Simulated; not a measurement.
# Phonons of GaP, coloured by their Grüneisen parameters

GaP (space group F4̄3m, No. 216), a = 5.506 Å. Phonons computed with PBE from force constants that density-functional perturbation theory gave on 4 × 4 × 4 wavevectors.

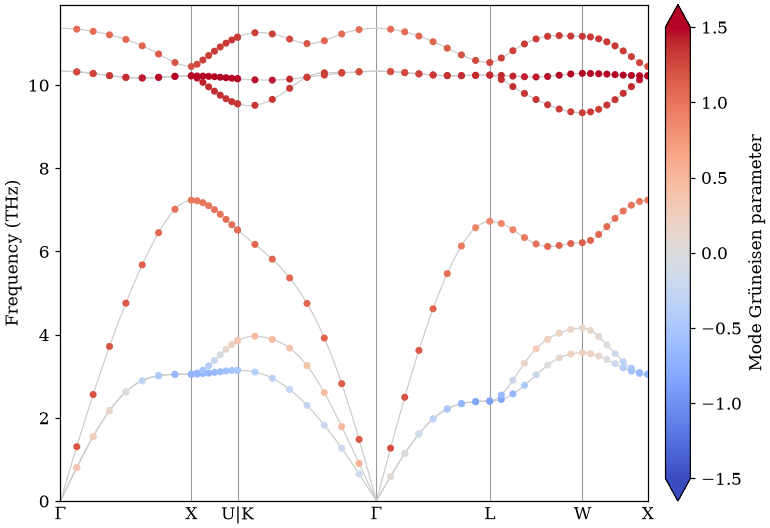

The Grüneisen parameter of a mode, −d ln ω / d ln V, tells how its frequency responds to a change of volume; here it comes from phonons at 98.5 and 101.5 % of the volume. Apart from Γ itself it runs on this path from −0.89 (at L, 2.40 THz) to 1.50 (at X, 10.22 THz). 22 % of the points are negative: these modes stiffen as the crystal expands, and where they dominate, at low temperature, they can make it contract on heating.

Measured cost: 1.8 min on 2 threads of Intel Xeon 6975P-C (Granite Rapids), shared host (DFPT phonons, PBE, GaP, 2 atoms, k-mesh 8×8×8, cutoff 420 eV, q-mesh 4×4×4).
